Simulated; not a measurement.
System: Ca$_{3}$GdAl$_{8}$, space group R3m, 12 atoms in the cell.

```yaml
crystal:
  lattice:
    - [2.84687, 1.64364, 9.21447]
    - [-2.84687, 1.64364, 9.21447]
    - [0.00000, -3.28729, 9.21447]
  atoms:
    - { symbol: Al, position: [0.93706, 0.43735, 0.43735] }
    - { symbol: Al, position: [0.43838, 0.93743, 0.93743] }
    - { symbol: Al, position: [0.43735, 0.93706, 0.43735] }
    - { symbol: Al, position: [0.93743, 0.43838, 0.93743] }
    - { symbol: Al, position: [0.18760, 0.18760, 0.18760] }
    - { symbol: Al, position: [0.68745, 0.68745, 0.68745] }
    - { symbol: Al, position: [0.43735, 0.43735, 0.93706] }
    - { symbol: Al, position: [0.93743, 0.93743, 0.43838] }
    - { symbol: Ca, position: [0.37504, 0.37504, 0.37504] }
    - { symbol: Ca, position: [0.99988, 0.99988, 0.99988] }
    - { symbol: Ca, position: [0.49999, 0.49999, 0.49999] }
    - { symbol: Gd, position: [0.87503, 0.87503, 0.87503] }
```

Computed with an electronic-structure code: DFT PBEsol, scalar-relativistic, plane waves, PAW, spin-polarised, 6×6×6 k mesh, 420 eV cutoff.

How will the Gd f shell be filled?

Counting eigenvalues over 0.6 as filled, Gd has 7 filled f states (f⁷), 7 up and 0 down; the eigenvalues sum to 7.1.

The run may have settled in a state above the lowest, so this need not be the ground state. The k mesh is coarse for this system. Spin-orbit coupling is left out, which matters for Gd. Open shells can settle in several states, and this one need not be the lowest.

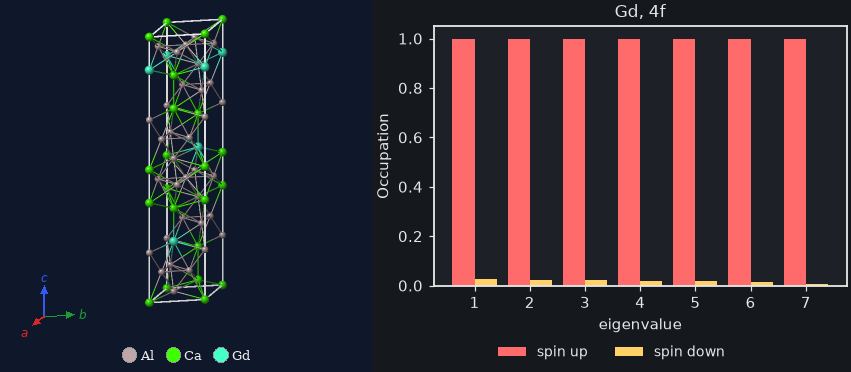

Eigenvalues of the local occupation matrix of the f shell (Löwdin-orthogonalised atomic projectors). The structure is drawn too.

Time and hardware: the PBEsol single point behind this (12 atoms in its input) took 25 s (wall time) on 8 threads of Arm Neoverse V1, with a peak memory of 1.3 GiB. Command: `dft run input.yaml --threads 8 --pin off --max-ram 14336MiB --backend cpu --events-out ev --progress --plain --runs-dir out`. The host was shared with other jobs. The program was a development build.
